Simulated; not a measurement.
Geometry relaxation of Si3N2H10OF (part 1 of 2)

- system: Si3N2H10OF, multiplicity 2
- method: UKS PBE0-D4/def2-SVP

The input holds or restrains some coordinates. Figures and captions count atoms from 1; the log counts them from 0 in places.

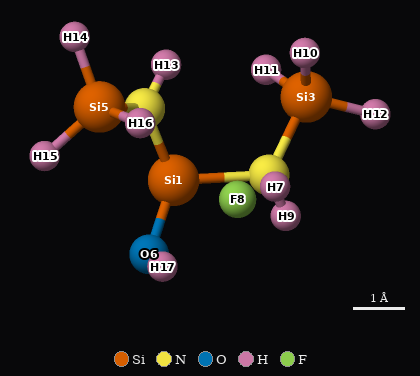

Figure 1. The input geometry (ball-and-stick view, seen at a tilt; atoms are numbered from 1 in the order of the input).

Input
```yaml
crystal:
  periodic: [false, false, false]
  atoms:
    - {symbol: Si, position_ang: [-1.017000, -0.630600, -0.117300]}
    - {symbol: N, position_ang: [0.226000, -0.693200, -1.551200]}
    - {symbol: Si, position_ang: [0.665700, 0.802400, -2.391400]}
    - {symbol: N, position_ang: [-0.726500, 0.756400, 0.849000]}
    - {symbol: Si, position_ang: [-0.387400, 0.740300, 2.558300]}
    - {symbol: O, position_ang: [-1.262800, -2.073000, 0.545200]}
    - {symbol: H, position_ang: [0.991500, -1.027000, -0.840500]}
    - {symbol: F, position_ang: [1.204000, -1.313000, 0.540000]}
    - {symbol: H, position_ang: [0.017300, -1.477500, -2.160200]}
    - {symbol: H, position_ang: [1.535600, 1.559600, -1.502600]}
    - {symbol: H, position_ang: [-0.579900, 1.512600, -2.680400]}
    - {symbol: H, position_ang: [1.350800, 0.368200, -3.608000]}
    - {symbol: H, position_ang: [-0.496200, 1.597700, 0.347700]}
    - {symbol: H, position_ang: [-0.518300, 2.152500, 2.936700]}
    - {symbol: H, position_ang: [-1.438200, -0.094900, 3.141600]}
    - {symbol: H, position_ang: [0.941800, 0.239300, 2.895400]}
    - {symbol: H, position_ang: [-0.506200, -2.419700, 1.037700]}
basis:
  gaussian: {orbitals: def2-SVP}
magnetization: {spin_polarized: true, initial_magnetization: 1}
hamiltonian: {xc: pbe0, dispersion: d4}
relax: {f_tol: 0.04, max_steps: 150, escape_saddle: false, constraints: [{distance: [0, 7]}, {distance: [1, 6]}, {distance: [0, 1]}, {distance: [6, 7]}]}
```

Launched with:
```bash
dft run in.yaml --threads 4 --pin off --events-out ev --progress --plain --max-ram 66560MiB --backend cuda --devices 0, --max-vram 37GiB
```

What the program printed
```
Functional definition: PBE0
  name "PBE0"
  cite "Adamo & Barone, J. Chem. Phys. 110, 6158 (1999) doi:10.1063/1.478522"
  cite "Perdew, Burke & Ernzerhof, Phys. Rev. Lett. 77, 3865 (1996) doi:10.1103/PhysRevLett.77.3865"
  parent pbe
  parameter a = 0.25
  parameter kappa = 0.804
  parameter beta = 0.06672455060314922
  exchange = (1 - a)*pbe_x(kappa = kappa, mu = beta*pi^2/3) + a*exact_x
  correlation = pbe_c(beta = beta)
1661 factors; integrals over basis functions are off by at most 5.8e-4 eV
mean field evaluation 1: about -31497.3695 eV, gradient 5.7e1 eV
mean field evaluation 2: about -31484.5545 eV, gradient 7.9e1 eV
mean field evaluation 4: about -31509.2126 eV, gradient 4.5e0 eV
mean field evaluation 8: about -31509.3140 eV, gradient 2.9e-1 eV
mean field evaluation 16: about -31509.3144 eV, gradient 1.1e-4 eV
mean field -31509.31435520 eV, -1157.9459447733 hartree, gradient 4.3e-5 eV, S^2 0.751513; 0 other end points of the search recorded, 0 dependent functions left out
the calculation of the forces begins
reference -31509.31439057 eV, -1157.9459460732 hartree; 42, 41 occupied and 118, 119 virtual orbitals, 1661 factors
relax step   1: F+E_penalty+E_count = -31509.75433103 eV  Δ(F+E_penalty+E_count) = +0.000e0 eV  max|allowed force component| = 1.119e0 eV/Å  Δτ_max = 0.0000 Å  (31 SCF iters, accepted)
  distance Si 0 - F 7 held at 2.414654 Å   reaction = -7.6787e-2 eV/Å
  distance N 1 - H 6 held at 1.096589 Å   reaction = -2.1675e-1 eV/Å
  distance Si 0 - N 1 held at 1.898693 Å   reaction = +4.3781e-1 eV/Å
  distance H 6 - F 7 held at 1.425739 Å   reaction = +9.5816e-1 eV/Å
these checks for a lower state are left out or cut short: starts, cluster_reference, orbital_swaps, neighbouring_geometries, increment
1661 factors; integrals over basis functions are off by at most 6.1e-4 eV
mean field -31509.52622075 eV, -1157.9537306886 hartree, gradient 2.2e-5 eV, S^2 0.751529; 0 other end points of the search recorded, 0 dependent functions left out
[... from here on the field's lines of each further geometry are left out, up to the last ...]
relax step   2: F+E_penalty+E_count = -31509.96555762 eV  Δ(F+E_penalty+E_count) = -2.112e-1 eV  max|allowed force component| = 8.286e-1 eV/Å  Δτ_max = 0.1823 Å  (31 SCF iters, accepted)
relax step   3: F+E_penalty+E_count = -31510.05350043 eV  Δ(F+E_penalty+E_count) = -8.794e-2 eV  max|allowed force component| = 8.778e-1 eV/Å  Δτ_max = 0.1941 Å  (31 SCF iters, accepted)
relax step   4: F+E_penalty+E_count = -31510.13493175 eV  Δ(F+E_penalty+E_count) = -8.143e-2 eV  max|allowed force component| = 1.374e0 eV/Å  Δτ_max = 0.1936 Å  (31 SCF iters, accepted)
relax step   5: F+E_penalty+E_count = -31510.22515301 eV  Δ(F+E_penalty+E_count) = -9.022e-2 eV  max|allowed force component| = 1.275e0 eV/Å  Δτ_max = 0.1931 Å  (31 SCF iters, accepted)
relax step   6: F+E_penalty+E_count = -31510.31659856 eV  Δ(F+E_penalty+E_count) = -9.145e-2 eV  max|allowed force component| = 8.719e-1 eV/Å  Δτ_max = 0.1950 Å  (33 SCF iters, accepted)
relax step   7: F+E_penalty+E_count = -31510.39803003 eV  Δ(F+E_penalty+E_count) = -8.143e-2 eV  max|allowed force component| = 4.771e-1 eV/Å  Δτ_max = 0.1742 Å  (32 SCF iters, accepted)
relax step   8: F+E_penalty+E_count = -31510.46685700 eV  Δ(F+E_penalty+E_count) = -6.883e-2 eV  max|allowed force component| = 2.263e-1 eV/Å  Δτ_max = 0.1946 Å  (31 SCF iters, accepted)
relax step   9: F+E_penalty+E_count = -31510.50833338 eV  Δ(F+E_penalty+E_count) = -4.148e-2 eV  max|allowed force component| = 2.234e-1 eV/Å  Δτ_max = 0.1972 Å  (32 SCF iters, accepted)
relax step  10: F+E_penalty+E_count = -31510.53311995 eV  Δ(F+E_penalty+E_count) = -2.479e-2 eV  max|allowed force component| = 3.192e-1 eV/Å  Δτ_max = 0.2000 Å  (32 SCF iters, accepted)
relax step  11: F+E_penalty+E_count = -31510.54546117 eV  Δ(F+E_penalty+E_count) = -1.234e-2 eV  max|allowed force component| = 1.318e-1 eV/Å  Δτ_max = 0.0855 Å  (32 SCF iters, accepted)
relax step  12: F+E_penalty+E_count = -31510.55071131 eV  Δ(F+E_penalty+E_count) = -5.250e-3 eV  max|allowed force component| = 1.907e-1 eV/Å  Δτ_max = 0.0729 Å  (30 SCF iters, accepted)
relax step  13: F+E_penalty+E_count = -31510.55360353 eV  Δ(F+E_penalty+E_count) = -2.892e-3 eV  max|allowed force component| = 5.165e-2 eV/Å  Δτ_max = 0.0375 Å  (32 SCF iters, accepted)
the calculation of the forces begins
reference -31510.08537150 eV, -1157.9742790995 hartree; 42, 41 occupied and 118, 119 virtual orbitals, 1661 factors
relax step  14: F+E_penalty+E_count = -31510.55404341 eV  Δ(F+E_penalty+E_count) = -4.399e-4 eV  max|allowed force component| = 2.471e-2 eV/Å  Δτ_max = 0.0153 Å  (26 SCF iters, accepted)
  distance Si 0 - F 7 held at 2.414654 Å   reaction = +1.0123e-2 eV/Å
  distance N 1 - H 6 held at 1.096589 Å   reaction = -2.3240e-1 eV/Å
  distance Si 0 - N 1 held at 1.898693 Å   reaction = +9.0403e-2 eV/Å
  distance H 6 - F 7 held at 1.425739 Å   reaction = -3.4212e-2 eV/Å
1661 factors; integrals over basis functions are off by at most 9.1e-4 eV
mean field evaluation 128: about -31510.0853 eV, gradient 9.6e-5 eV
```

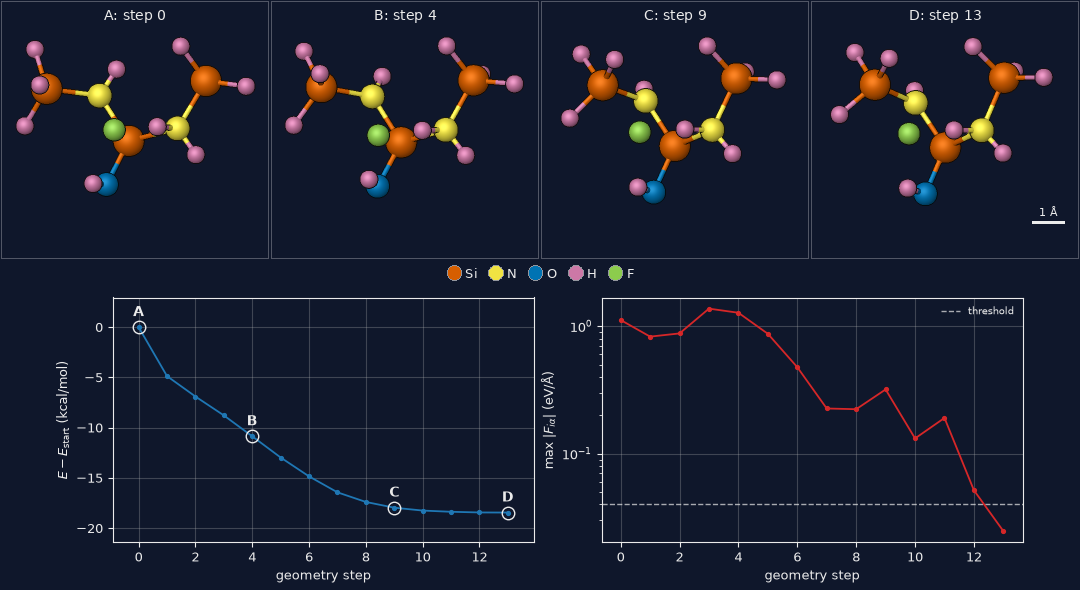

Figure 2. Frames of the restrained relaxation (ball-and-stick view, seen at a tilt) above the curves, on which the letters mark them (the first geometry is step 0 here and step 1 in the log).

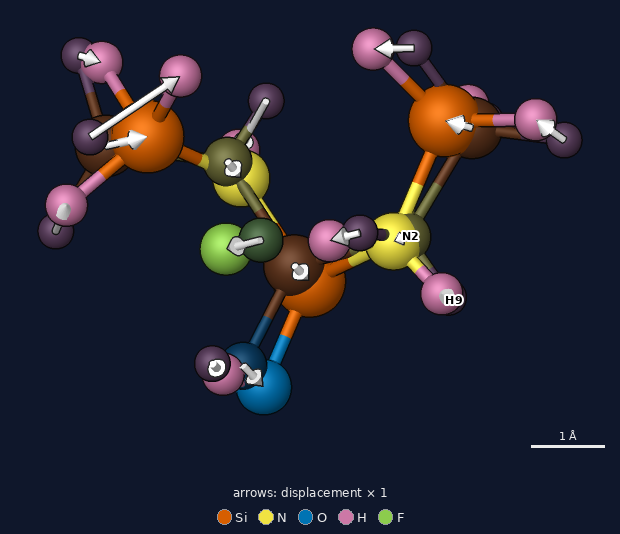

Figure 3. Start (faint) and end (solid) with the displacements as white arrows, at true length (ball-and-stick view, seen at a tilt). The two geometries are laid on each other by the best rigid fit. The energy falls by 18.4 kcal/mol in 13 geometry steps. Largest force component left free by the constraints: 1.1 eV/Å at the start, 0.025 eV/Å at the end. The largest move after the best rigid fit is that of H16, 1.50 Å. Largest moves by element: H 1.50 Å, F 0.74 Å, Si 0.70 Å, O 0.50 Å, N 0.41 Å. Among the contacts that change: Si5–H14 1.468 → 1.515 Å, N4–Si5 1.743 → 1.790 Å, N2–Si3 1.771 → 1.813 Å, Si1–O6 1.606 → 1.648 Å. Among the angles that change: N4–Si5–H15 104.9° → 117.2°, H14–Si5–H15 112.5° → 103.4°, Si1–O6–H17 114.3° → 105.8°. (Atoms are counted from 1 in the order of the input.)

```
mean field -31510.08533619 eV, -1157.9742778020 hartree, gradient 2.0e-5 eV, S^2 0.751249; 1 other end points of the search recorded, 0 dependent functions left out
the calculation of the forces begins
reference -31510.08537150 eV, -1157.9742790995 hartree; 42, 41 occupied and 118, 119 virtual orbitals, 1661 factors
Total energy: -31510.55407872 eV, -1157.9915037723 hartree
Atom 0 at    -1.358654    -0.668591    -0.365228 Å, force     0.087609     0.003367    -0.033153 eV/Å
Atom 1 at     0.246155    -0.782227    -1.373550 Å, force    -0.183231     0.074920    -0.144080 eV/Å
Atom 2 at     0.860289     0.806934    -1.993105 Å, force     0.008038     0.000169    -0.001779 eV/Å
Atom 3 at    -1.053466     0.691601     0.627243 Å, force    -0.007816     0.003274     0.003430 eV/Å
Atom 4 at     0.062164     0.693609     2.026469 Å, force     0.006316     0.004758    -0.006344 eV/Å
Atom 5 at    -1.661683    -2.183389     0.208385 Å, force    -0.009603    -0.024711     0.000161 eV/Å
Atom 6 at     0.749578    -1.077462    -0.445159 Å, force     0.110190    -0.062230     0.164675 eV/Å
Atom 7 at     0.581819    -1.214715     0.964008 Å, force    -0.008262    -0.004099     0.030489 eV/Å
Atom 8 at     0.256639    -1.546149    -2.051535 Å, force     0.000704     0.003038     0.004401 eV/Å
Atom 9 at     1.653326     1.445723    -0.916999 Å, force    -0.007970     0.001214    -0.002170 eV/Å
Atom 10 at    -0.301475     1.632917    -2.416201 Å, force    -0.000656    -0.005095    -0.002712 eV/Å
Atom 11 at     1.710980     0.481223    -3.172635 Å, force     0.000179     0.000973     0.002962 eV/Å
Atom 12 at    -1.727250     1.451641     0.608148 Å, force     0.007914    -0.008321    -0.001216 eV/Å
Atom 13 at    -0.380197     2.006793     2.640105 Å, force    -0.000513     0.000775     0.000450 eV/Å
Atom 14 at    -0.198625    -0.298101     3.106198 Å, force     0.002910    -0.000330    -0.007389 eV/Å
Atom 15 at     1.500377     0.939074     1.716462 Å, force    -0.004128    -0.005266     0.001800 eV/Å
Atom 16 at    -0.939776    -2.378781     0.837394 Å, force    -0.001681     0.017563    -0.009525 eV/Å
Dipole moment:     0.105802     0.110162    -1.031315 e Å
```

Trajectory as extended XYZ (Å, eV, eV/Å), 13 of the 14 frames kept, from step=1 to step=14
```
17
Properties=species:S:1:pos:R:3:forces:R:3 step=1 energy=-31509.75433
Si   -1.0170   -0.6306   -0.1173    0.2462   0.9055  -0.6563
N     0.2260   -0.6932   -1.5512   -0.1252  -0.1119   0.1779
Si    0.6657    0.8024   -2.3914   -0.0509  -0.2484  -0.1778
N    -0.7265    0.7564    0.8490   -0.0078  -0.4223  -0.3084
Si   -0.3874    0.7403    2.5583   -0.0051   0.0914  -0.5607
O    -1.2628   -2.0730    0.5452   -0.6236  -1.1186   0.6190
H     0.9915   -1.0270   -0.8405    0.4717  -0.3613   1.2435
F     1.2040   -1.3130    0.5400   -0.5136   0.0930  -0.6310
H     0.0173   -1.4775   -2.1602   -0.2112  -0.1737  -0.2708
H     1.5356    1.5596   -1.5026    0.3251   0.3479   0.3336
H    -0.5799    1.5126   -2.6804   -0.3816   0.3780  -0.1576
H     1.3508    0.3682   -3.6080    0.2667   0.0391  -0.4871
H    -0.4962    1.5977    0.3477   -0.0627   0.4776  -0.1480
H    -0.5183    2.1525    2.9367   -0.0461   0.4415   0.3953
H    -1.4382   -0.0949    3.1416   -0.2817  -0.3028   0.4459
H     0.9418    0.2393    2.8954    0.4929  -0.1768   0.2725
H    -0.5062   -2.4197    1.0377    0.5068   0.1417  -0.0901
17
Properties=species:S:1:pos:R:3:forces:R:3 step=2 energy=-31509.96556
Si   -1.0762   -0.6369   -0.1405    0.2302   0.3250  -0.0468
N     0.2122   -0.7106   -1.5333   -0.2328  -0.0535  -0.3472
Si    0.7011    0.7794   -2.3892    0.0086   0.1364  -0.0850
N    -0.7675    0.7569    0.8146    0.1583   0.3429  -0.3546
Si   -0.3551    0.7553    2.5199   -0.0838  -0.1115   0.0392
O    -1.2531   -2.0867    0.5663   -0.4516  -0.8286   0.3510
H     0.9356   -1.0623   -0.7879    0.5193  -0.3354   1.1685
F     1.1094   -1.3504    0.5976   -0.1502   0.0664  -0.6403
H    -0.0136   -1.4908   -2.1519   -0.0619  -0.0084  -0.1059
H     1.5713    1.5564   -1.4830    0.0908   0.0437   0.1058
H    -0.5244    1.5539   -2.7086   -0.0947   0.0551  -0.0382
H     1.4139    0.3984   -3.6322    0.0443  -0.0479  -0.0725
H    -0.6691    1.6412    0.3098   -0.2124  -0.1998   0.2452
H    -0.5121    2.1601    2.9948   -0.0137   0.0862   0.0060
H    -1.3568   -0.1073    3.2052    0.0010  -0.0546   0.0773
H     0.9997    0.2736    2.8746    0.1602   0.0196  -0.0393
H    -0.4152   -2.4300    0.9440    0.0885   0.5645  -0.2630
17
Properties=species:S:1:pos:R:3:forces:R:3 step=3 energy=-31510.05350
Si   -1.0978   -0.6329   -0.1611    0.1053   0.1019   0.1410
N     0.2216   -0.7245   -1.5235   -0.3015  -0.0091  -0.5323
Si    0.7300    0.7753   -2.3729    0.0272   0.1719  -0.0026
N    -0.7878    0.7603    0.7978    0.0780   0.8778  -0.5657
Si   -0.3266    0.7476    2.4973    0.0122  -0.0521   0.1907
O    -1.2761   -2.0871    0.5612   -0.3873  -0.4778   0.1255
H     0.9186   -1.0901   -0.7599    0.4805  -0.3167   1.0171
F     1.0563   -1.3865    0.6278   -0.0162   0.0964  -0.5279
H    -0.0171   -1.4933   -2.1577    0.0350   0.0798   0.0143
H     1.6054    1.5436   -1.4466   -0.0414  -0.0639  -0.0448
H    -0.4953    1.5642   -2.7105    0.0700  -0.0665   0.0345
H     1.4505    0.3945   -3.6225   -0.0337  -0.0219   0.0833
H    -0.8580    1.6833    0.3250   -0.0955  -0.8641   0.5620
H    -0.5141    2.1533    2.9926   -0.0177  -0.0820  -0.0728
H    -1.2788   -0.1486    3.2352    0.1558   0.0566  -0.0786
H     1.0724    0.3261    2.8082   -0.0892   0.0654  -0.1153
H    -0.4030   -2.3851    0.9095    0.0185   0.5045  -0.2284
```

Run time: the PBE0-D4/def2-SVP run behind this (17 atoms in its input) took 83 s of wall time on one NVIDIA H100 GPU, with 4 threads of AMD EPYC 7R13. The host and GPU were shared, so the time is rough. The program was a development build.
